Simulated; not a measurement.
# Bands of HfS₂ along high-symmetry lines

A single layer of HfS₂ with a hexagonal cell, 2.9 Å from its lowest to its highest nuclei, with a = 3.652 Å in the plane. The bands below were calculated with the PBE functional (a plane-wave cutoff of 420 eV and 8 × 8 × 1 k-points). Zero is the top of the valence band.

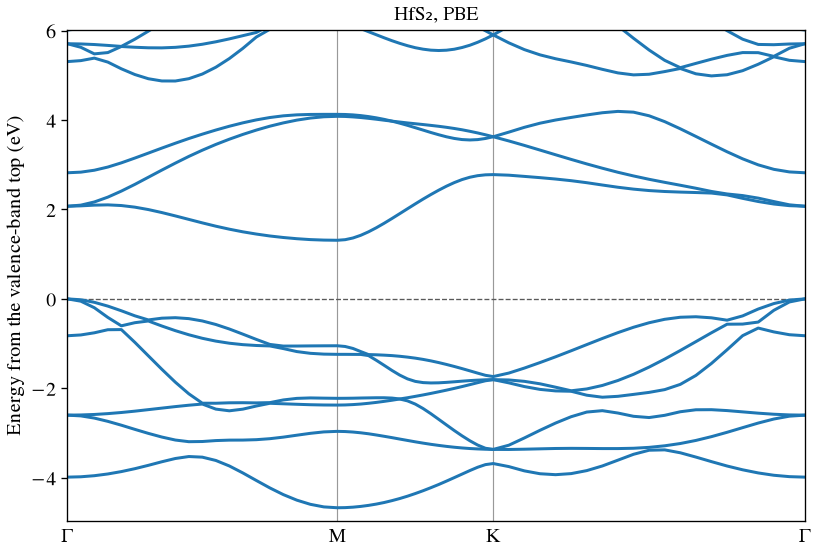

Along this path the valence-band top lies at Γ and the conduction-band bottom at M. The gap between them is 1.31 eV and indirect; the smallest vertical gap is 2.07 eV, at Γ. The top valence bands (6 of them) reach down to −4.7 eV. Gaps from PBE tend to fall short of measured ones, often by a third or more. Spin–orbit coupling is left out.

| point | highest filled (eV) | lowest empty (eV) | difference (eV) |
| --- | --- | --- | --- |
| Γ | 0.00 | 2.07 | 2.07 |
| M | −1.05 | 1.31 | 2.36 |
| K | −1.74 | 2.78 | 4.52 |

Run time: 2.1 s on 4 threads of AMD EPYC 9R45 (Zen 5), shared host (SCF and bands, PBE, HfS2, 3 atoms, k-mesh 8×8×1, cutoff 420 eV).
